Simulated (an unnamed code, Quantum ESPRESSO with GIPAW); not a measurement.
# BeF2: NMR parameters from first principles

Wanted: NMR shieldings and quadrupolar couplings for each site of BeF2.

Main program and level: Quantum ESPRESSO with GIPAW 8.0dev (patched build); DFT, PBEsol, plane-wave PAW (pslibrary 1.0.0 recipes), scalar-relativistic, GIPAW; a patched development version of the program.

## 1. The structure

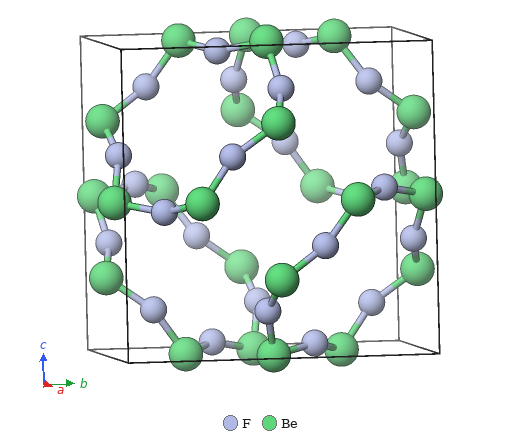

The cell as given, slightly off an axis (fluorine light blue, beryllium green). This picture shows the conventional cell, with its axes. Some periodic images of atoms are drawn too.

The cell is an entry of the Crystallography Open Database; it need not be the form that is stable at ambient conditions.

This structure had its atoms relaxed beforehand (DFT, PBEsol, plane-wave PAW (pslibrary 1.0.0 recipes), Quantum ESPRESSO with GIPAW), starting from the database entry, since shieldings follow bond lengths closely.

## 2. Ground state

GIPAW is a response on top of the ground state, so the wavefunctions come first. Their errors pass straight into the induced current, hence the tight threshold. No empty states are asked for: the response is solved without them. The mesh has a spacing of 0.35 Å⁻¹ at most. The PAW files were made with ld1.x from the pslibrary 1.0.0 recipes, with GIPAW reconstruction switched on (the recipe of F slightly mended, as the packaged one fails to give a sound file).

The input, run_scf.py:

```python
from ase import Atoms
from ase.calculators.espresso import Espresso, EspressoProfile

atoms = Atoms(
    ['F', 'F', 'F', 'F', 'F', 'F', 'F', 'F', 'F', 'F', 'F', 'F', 'Be', 'Be', 'Be', 'Be', 'Be', 'Be'],
    cell=[
        [-4.26487450, 4.26487450, 4.26487450],
        [4.26487450, -4.26487450, 4.26487450],
        [4.26487450, 4.26487450, -4.26487450],
    ],
    scaled_positions=[
        [0.38405076, 0.70866705, 0.38405076],
        [0.61594924, -0.00000000, 0.32461629],
        [0.67538371, 0.29133295, 0.67538371],
        [0.32461629, -0.00000000, 0.61594924],
        [-0.00000000, 0.61594924, 0.32461629],
        [0.70866705, 0.38405076, 0.38405076],
        [-0.00000000, 0.32461629, 0.61594924],
        [0.29133295, 0.67538371, 0.67538371],
        [0.61594924, 0.32461629, 0.00000000],
        [0.38405076, 0.38405076, 0.70866705],
        [0.32461629, 0.61594924, 0.00000000],
        [0.67538371, 0.67538371, 0.29133295],
        [0.75000000, 0.25000000, 0.50000000],
        [0.25000000, 0.75000000, 0.50000000],
        [0.25000000, 0.50000000, 0.75000000],
        [0.50000000, 0.75000000, 0.25000000],
        [0.75000000, 0.50000000, 0.25000000],
        [0.50000000, 0.25000000, 0.75000000],
    ],
    pbc=True,
)
atoms.calc = Espresso(
    profile=EspressoProfile(command='mpirun -np 4 pw.x -nk 4', pseudo_dir='./'),
    pseudopotentials={
        'F': 'F.pbesol-n-kjpaw_psl.1.0.0-gipaw.UPF',
        'Be': 'Be.pbesol-n-kjpaw_psl.1.0.0-gipaw.UPF',
    },
    input_data={
        'control': {'calculation': 'scf', 'prefix': 'x', 'outdir': './tmp/'},
        'system': {'ecutwfc': 55, 'ecutrho': 330, 'nbnd': 48},
        'electrons': {'conv_thr': 1.0e-10, 'mixing_beta': 0.7, 'electron_maxstep': 100},
    },
    kpts=(3, 3, 3),
    koffset=(0, 0, 0),
)
print('energy', atoms.get_potential_energy(), 'eV')
```

ASE writes espresso.pwi from it and starts pw.x, whose log goes to espresso.pwo.

The run is started by

```sh
> python run_scf.py
```

The log of the run:

```text
Warning: card &CELL ignored
Warning: card &FCP ignored
Warning: card &RISM ignored

     using ibrav=0 with symmetry is DISCOURAGED, use correct ibrav instead

     bravais-lattice index     =            0
     lattice parameter (alat)  =      13.9594  a.u.
     unit-cell volume          =    2093.9936 (a.u.)^3
     number of atoms/cell      =           18
     number of atomic types    =            2
     number of electrons       =        96.00
     number of Kohn-Sham states=           48
     kinetic-energy cutoff     =      55.0000  Ry
     charge density cutoff     =     330.0000  Ry
     scf convergence threshold =      1.0E-10
     mixing beta               =       0.7000
     number of iterations used =            8  plain     mixing
     Exchange-correlation= SLA-PW-PSX-PSC
                           (   1   4  10   8   0   0   0)
[...]
F                 7.00    18.99840     F ( 1.00)
     Be                2.00     9.01218     Be( 1.00)

     24 Sym. Ops. (no inversion) found
[...]
number of k points=     4
[...]
Dense  grid:   211899 G-vectors     FFT dimensions: (  81,  81,  81)

     Smooth grid:   115131 G-vectors     FFT dimensions: (  72,  72,  72)

     Check: negative core charge=   -0.000002

     Initial potential from superposition of free atoms

     starting charge      95.9990, renormalised to      96.0000

     negative rho (up, down):  1.015E-06 0.000E+00
     Starting wfcs are   72 randomized atomic wfcs

     Self-consistent Calculation

     iteration #  1     ecut=    55.00 Ry     beta= 0.70
     Davidson diagonalization with overlap
     ethr =  1.00E-02,  avg # of iterations =  2.0

     negative rho (up, down):  2.930E-05 0.000E+00

     total energy              =    -746.48301148 Ry
     estimated scf accuracy    <       1.67218837 Ry

     iteration #  2     ecut=    55.00 Ry     beta= 0.70
     Davidson diagonalization with overlap
     ethr =  1.74E-03,  avg # of iterations =  5.0

     negative rho (up, down):  5.017E-05 0.000E+00

     total energy              =    -747.20818211 Ry
     estimated scf accuracy    <       1.07911461 Ry

     iteration #  3     ecut=    55.00 Ry     beta= 0.70
     Davidson diagonalization with overlap
     ethr =  1.12E-03,  avg # of iterations =  2.0

[...]
total energy              =    -747.34205076 Ry
     estimated scf accuracy    <       0.05442110 Ry

[...]
total energy              =    -747.40156798 Ry
[...]
iteration # 15     ecut=    55.00 Ry     beta= 0.70
     Davidson diagonalization with overlap
     ethr =  4.44E-12,  avg # of iterations =  2.2

     negative rho (up, down):  2.513E-04 0.000E+00

     total energy              =    -747.40156798 Ry
     estimated scf accuracy    <          3.5E-10 Ry

     iteration # 16     ecut=    55.00 Ry     beta= 0.70
     Davidson diagonalization with overlap
     ethr =  3.67E-13,  avg # of iterations =  6.0

     negative rho (up, down):  2.513E-04 0.000E+00

     End of self-consistent calculation
     [one-electron energies left out]

!    total energy              =    -747.40156798 Ry
     total all-electron energy =     -2568.948341 Ry
     estimated scf accuracy    <          6.4E-12 Ry

     The total energy is the sum of the following terms:
     one-electron contribution =    -640.67570641 Ry
     hartree contribution      =     363.19147207 Ry
     xc contribution           =    -123.82153599 Ry
     ewald contribution        =    -193.42073120 Ry
     one-center paw contrib.   =    -152.67506644 Ry

     convergence has been achieved in  16 iterations
[...]
JOB DONE.
```

Wall time 89 s (4 MPI ranks of Arm Neoverse N1, shared host); peak memory 1 GiB.

It converged in 16 cycles to an estimated accuracy of 6e-12 Ry, on 4 irreducible k-points.

## 3. GIPAW: job nmr

The job finds the current that a weak uniform field induces (applied as a long wave, q_gipaw) and the field that this current makes at each nucleus. On atoms with p or d valence electrons much of the paramagnetic part arises close to the nucleus, where the PAW partial waves rebuild the true states. pawproj makes the reconstruction use the PAW data sets' own projectors.

The input, nmr.in:

```
&inputgipaw
  job = 'nmr'
  prefix = 'x'
  tmp_dir = './tmp/'
  restart_mode = 'from_scratch'
  verbosity = 'low'
  q_gipaw = 0.01
  spline_ps = .true.
  conv_threshold = 1.0d-11
  use_nmr_macroscopic_shape = .false.
  pawproj(1) = .true.
  pawproj(2) = .true.
/
```

The run is started by

```sh
> mpirun -np 4 gipaw.x -in nmr.in > nmr.out
```

The log of the run:

```text
[banner, memory and clock lines left out]
[a note of our patched build left out]

     Parallelizing q-star over 1 images

     IMPORTANT: XC functional enforced from input :
     Exchange-correlation= PBESOL
                           (   1   4  10   8   0   0   0)
     Any further DFT definition will be discarded
     Please, verify this is what you really want

     Check: negative core charge=   -0.000002

     negative rho (up, down):  2.513E-04 0.000E+00
[...]
alpha_pv=     41.7745 eV

     spline_ps is .false., expect some extrapolation errors

     q-space interpolation up to    66.00 Rydberg

     GIPAW job: nmr
     NMR macroscopic correction: no
[...]
Computing the magnetic susceptibility     isolve=0    ethr=  0.1000E-10
     Starting from scratch
     k-point #    1 of     4      pool #  1    cpu time:       1.6
[...]
End of magnetic susceptibility calculation

     f-sum rule (1st term):
           -79.7963          0.0000          0.0000
             0.0000        -79.7963          0.0000
             0.0000          0.0000        -79.7963

     f-sum rule (2nd term):
            -4.4004         -0.0000         -0.0000
            -0.0000         -4.4004         -0.0000
            -0.0000         -0.0000         -4.4004

     f-sum rule (should be   -84.1655):
           -84.1967          0.0000          0.0000
             0.0000        -84.1967          0.0000
             0.0000         -0.0000        -84.1967

[... susceptibilities left out ...]
     Contributions to the NMR chemical shifts: -------------------------------

     Macroscopic shape contribution in ppm:                    0.00
             0.0000          0.0000          0.0000
             0.0000          0.0000          0.0000
             0.0000          0.0000          0.0000

     Core contribution in ppm:

     Atom  1  F   pos: (  0.409149  0.034315  0.409149)  core sigma:         305.83
     Atom  2  F   pos: ( -0.168201  0.543036  0.168201)  core sigma:         305.83
     Atom  3  F   pos: (  0.168201  0.611665  0.168201)  core sigma:         305.83
     Atom  4  F   pos: (  0.168201  0.543036 -0.168201)  core sigma:         305.83
     Atom  5  F   pos: (  0.543036 -0.168201  0.168201)  core sigma:         305.83
     Atom  6  F   pos: (  0.034315  0.409149  0.409149)  core sigma:         305.83
     Atom  7  F   pos: (  0.543036  0.168201 -0.168201)  core sigma:         305.83
     Atom  8  F   pos: (  0.611665  0.168201  0.168201)  core sigma:         305.83
     Atom  9  F   pos: ( -0.168201  0.168201  0.543036)  core sigma:         305.83
     Atom 10  F   pos: (  0.409149  0.409149  0.034315)  core sigma:         305.83
     Atom 11  F   pos: (  0.168201 -0.168201  0.543036)  core sigma:         305.83
     Atom 12  F   pos: (  0.168201  0.168201  0.611665)  core sigma:         305.83
     Atom 13  Be  pos: (  0.000000  0.577350  0.288675)  core sigma:         129.56
     Atom 14  Be  pos: (  0.577350  0.000000  0.288675)  core sigma:         129.56
     Atom 15  Be  pos: (  0.577350  0.288675 -0.000000)  core sigma:         129.56
     Atom 16  Be  pos: (  0.288675  0.000000  0.577350)  core sigma:         129.56
     Atom 17  Be  pos: (  0.000000  0.288675  0.577350)  core sigma:         129.56
     Atom 18  Be  pos: (  0.288675  0.577350 -0.000000)  core sigma:         129.56

     Bare contribution in ppm:

     Atom  1  F   pos: (  0.409149  0.034315  0.409149)  bare sigma:         105.72
[...]
Atom  2  F   pos: ( -0.168201  0.543036  0.168201)  bare sigma:         105.72
[...]
Atom  3  F   pos: (  0.168201  0.611665  0.168201)  bare sigma:         105.72
[...]
Atom  4  F   pos: (  0.168201  0.543036 -0.168201)  bare sigma:         105.72
[...]
Atom  5  F   pos: (  0.543036 -0.168201  0.168201)  bare sigma:         105.72
[...]
Atom  6  F   pos: (  0.034315  0.409149  0.409149)  bare sigma:         105.72
[...]
Atom  7  F   pos: (  0.543036  0.168201 -0.168201)  bare sigma:         105.72
[...]
Atom  8  F   pos: (  0.611665  0.168201  0.168201)  bare sigma:         105.72
[...]
Atom  9  F   pos: ( -0.168201  0.168201  0.543036)  bare sigma:         105.72
[...]
Atom 10  F   pos: (  0.409149  0.409149  0.034315)  bare sigma:         105.72
[...]
Atom 11  F   pos: (  0.168201 -0.168201  0.543036)  bare sigma:         105.72
[...]
Atom 12  F   pos: (  0.168201  0.168201  0.611665)  bare sigma:         105.72
[...]
Atom 13  Be  pos: (  0.000000  0.577350  0.288675)  bare sigma:         -17.27
[...]
Atom 14  Be  pos: (  0.577350  0.000000  0.288675)  bare sigma:         -17.27
[...]
Atom 15  Be  pos: (  0.577350  0.288675 -0.000000)  bare sigma:         -17.27
[...]
Atom 16  Be  pos: (  0.288675  0.000000  0.577350)  bare sigma:         -17.27
[...]
Atom 17  Be  pos: (  0.000000  0.288675  0.577350)  bare sigma:         -17.27
[...]
Atom  3  F   pos: (  0.168201  0.611665  0.168201)  para_oo sigma:          -1.79
[...]
Atom  4  F   pos: (  0.168201  0.543036 -0.168201)  para_oo sigma:          -1.79
[...]
Atom  5  F   pos: (  0.543036 -0.168201  0.168201)  para_oo sigma:          -1.79
[...]
Atom  6  F   pos: (  0.034315  0.409149  0.409149)  para_oo sigma:          -1.79
[...]
Atom  7  F   pos: (  0.543036  0.168201 -0.168201)  para_oo sigma:          -1.79
[...]
Atom  8  F   pos: (  0.611665  0.168201  0.168201)  para_oo sigma:          -1.79
[...]
Atom  9  F   pos: ( -0.168201  0.168201  0.543036)  para_oo sigma:          -1.79
[...]
Atom 10  F   pos: (  0.409149  0.409149  0.034315)  para_oo sigma:          -1.79
[...]
Atom 11  F   pos: (  0.168201 -0.168201  0.543036)  para_oo sigma:          -1.79
[...]
Atom 12  F   pos: (  0.168201  0.168201  0.611665)  para_oo sigma:          -1.79
[...]
Atom 13  Be  pos: (  0.000000  0.577350  0.288675)  para_oo sigma:          -0.11
[...]
Atom 14  Be  pos: (  0.577350  0.000000  0.288675)  para_oo sigma:          -0.11
[...]
Atom 15  Be  pos: (  0.577350  0.288675 -0.000000)  para_oo sigma:          -0.11
[...]
Atom 16  Be  pos: (  0.288675  0.000000  0.577350)  para_oo sigma:          -0.11
[...]
Atom 17  Be  pos: (  0.000000  0.288675  0.577350)  para_oo sigma:          -0.11
[...]
Atom 18  Be  pos: (  0.288675  0.577350 -0.000000)  para_oo sigma:          -0.11
[...]
Paramagnetic US L_R Q_R contribution in ppm:

     Atom  1  F   pos: (  0.409149  0.034315  0.409149)  para_lq sigma:        -290.16
[...]
Atom  2  F   pos: ( -0.168201  0.543036  0.168201)  para_lq sigma:        -290.16
[...]
Atom  3  F   pos: (  0.168201  0.611665  0.168201)  para_lq sigma:        -290.16
[...]
Atom  4  F   pos: (  0.168201  0.543036 -0.168201)  para_lq sigma:        -290.16
[...]
Atom  5  F   pos: (  0.543036 -0.168201  0.168201)  para_lq sigma:        -290.16
[...]
Atom  6  F   pos: (  0.034315  0.409149  0.409149)  para_lq sigma:        -290.16
[...]
Atom  7  F   pos: (  0.543036  0.168201 -0.168201)  para_lq sigma:        -290.16
[...]
Atom  8  F   pos: (  0.611665  0.168201  0.168201)  para_lq sigma:        -290.16
[...]
Atom  9  F   pos: ( -0.168201  0.168201  0.543036)  para_lq sigma:        -290.16
[...]
Atom 10  F   pos: (  0.409149  0.409149  0.034315)  para_lq sigma:        -290.16
[...]
Atom 11  F   pos: (  0.168201 -0.168201  0.543036)  para_lq sigma:        -290.16
[...]
Atom 12  F   pos: (  0.168201  0.168201  0.611665)  para_lq sigma:        -290.16
[...]
Atom 13  Be  pos: (  0.000000  0.577350  0.288675)  para_lq sigma:          -3.35
[...]
Atom 14  Be  pos: (  0.577350  0.000000  0.288675)  para_lq sigma:          -3.35
[...]
Atom 15  Be  pos: (  0.577350  0.288675 -0.000000)  para_lq sigma:          -3.35
[...]
Atom 16  Be  pos: (  0.288675  0.000000  0.577350)  para_lq sigma:          -3.35
[...]
Atom 17  Be  pos: (  0.000000  0.288675  0.577350)  para_lq sigma:          -3.35
[...]
Atom 18  Be  pos: (  0.288675  0.577350 -0.000000)  para_lq sigma:          -3.35
[...]
Total NMR chemical shifts in ppm: ---------------------------------------
     (adopting the Simpson convention for anisotropy and asymmetry)-----------

     Atom  1  F   pos: (  0.409149  0.034315  0.409149)  Total sigma:         360.07
           369.1083         -0.0064        -28.5843
            -0.5713        342.0039         -0.5713
           -28.5843         -0.0064        369.1083

     F       1    anisotropy:     56.43    eta:    0.0449
[...]
Atom  2  F   pos: ( -0.168201  0.543036  0.168201)  Total sigma:         360.07
[... its tensor is left out ...]
     Atom  3  F   pos: (  0.168201  0.611665  0.168201)  Total sigma:         360.07
[... its tensor is left out ...]
     Atom  4  F   pos: (  0.168201  0.543036 -0.168201)  Total sigma:         360.07
[... its tensor is left out ...]
     Atom  5  F   pos: (  0.543036 -0.168201  0.168201)  Total sigma:         360.07
[... its tensor is left out ...]
     Atom  6  F   pos: (  0.034315  0.409149  0.409149)  Total sigma:         360.07
[... its tensor is left out ...]
     Atom  7  F   pos: (  0.543036  0.168201 -0.168201)  Total sigma:         360.07
[... its tensor is left out ...]
     Atom  8  F   pos: (  0.611665  0.168201  0.168201)  Total sigma:         360.07
[... its tensor is left out ...]
     Atom  9  F   pos: ( -0.168201  0.168201  0.543036)  Total sigma:         360.07
[... its tensor is left out ...]
     Atom 10  F   pos: (  0.409149  0.409149  0.034315)  Total sigma:         360.07
[... its tensor is left out ...]
     Atom 11  F   pos: (  0.168201 -0.168201  0.543036)  Total sigma:         360.07
[... its tensor is left out ...]
     Atom 12  F   pos: (  0.168201  0.168201  0.611665)  Total sigma:         360.07
[... its tensor is left out ...]
     Atom 13  Be  pos: (  0.000000  0.577350  0.288675)  Total sigma:         101.74
           100.8347          0.2951          0.0000
            -0.2951        100.8347          0.0000
             0.0000          0.0000        103.5559

     Be     13    anisotropy:      2.72    eta:    0.0000
[...]
Atom 14  Be  pos: (  0.577350  0.000000  0.288675)  Total sigma:         101.74
[... its tensor is left out ...]
     Atom 15  Be  pos: (  0.577350  0.288675 -0.000000)  Total sigma:         101.74
[... its tensor is left out ...]
     Atom 16  Be  pos: (  0.288675  0.000000  0.577350)  Total sigma:         101.74
[... its tensor is left out ...]
     Atom 17  Be  pos: (  0.000000  0.288675  0.577350)  Total sigma:         101.74
[... its tensor is left out ...]
     Atom 18  Be  pos: (  0.288675  0.577350 -0.000000)  Total sigma:         101.74
[... its tensor is left out ...]
```

Wall time 15 min (4 MPI ranks); peak memory 0.8 GiB.

The f-sum rule is met to 0.031 of 84.2 (0.04 %). Converged shieldings require that this miss be small, but a small miss does not prove them.

From the symmetric part of each tensor, with principal values σ11 ≤ σ22 ≤ σ33: σ_iso is their mean, the span is σ33 − σ11 and the skew 3(σ_iso − σ22)/span. (gipaw.x prints an anisotropy in another convention.)

```tsv
site	atom no.	atoms in cell	σ_iso (ppm)	span (ppm)	skew
F	1	12	360.1	57.3	0.94
Be	13	6	101.74	2.72	1.00
```

The macroscopic shape term is switched off. For a spherical sample the valence susceptibility of this run would add about 4 ppm to every site, a rough estimate, since the susceptibility converges slowly and lacks part of the PAW terms. Differences within the crystal don't depend on it, but shieldings of different compounds can't be compared to better than a few ppm without it.

An axis of order three or more runs through Be, so two principal values coincide and the skew is ±1. In this run the largest span is that of F (site symmetry m), with principal values 340.4, 342.1 and 397.7 ppm.

How the isotropic values are made up (ppm). The core part is that of the free atom's core; bare is the current of the smooth valence states; the last two are what the PAW spheres add to the diamagnetic and the paramagnetic current:

```tsv
site	core	bare	reconstruction, dia	reconstruction, para
F	305.8	105.7	43.9	-95.3
Be	129.6	-17.3	0.8	-11.4
```

(Part 1 of 2 ends here.)

[Banner, clock, file and message-heading lines were taken out of the pw.x and gipaw.x logs.]

[Logs are printed without paths, hosts, clocks, repeated set-up lines and the standing remarks that a program may print on its own settings, such as how far it seeks lower states.]

[Hosts, paths, dates, database ids (printed as entryN), source tags and the programs' standing remarks are cut or masked in the printed files.]

[Where no reference line passes its bar on scatter, no shift is given, so a measured shift of this compound may stand uncompared.]
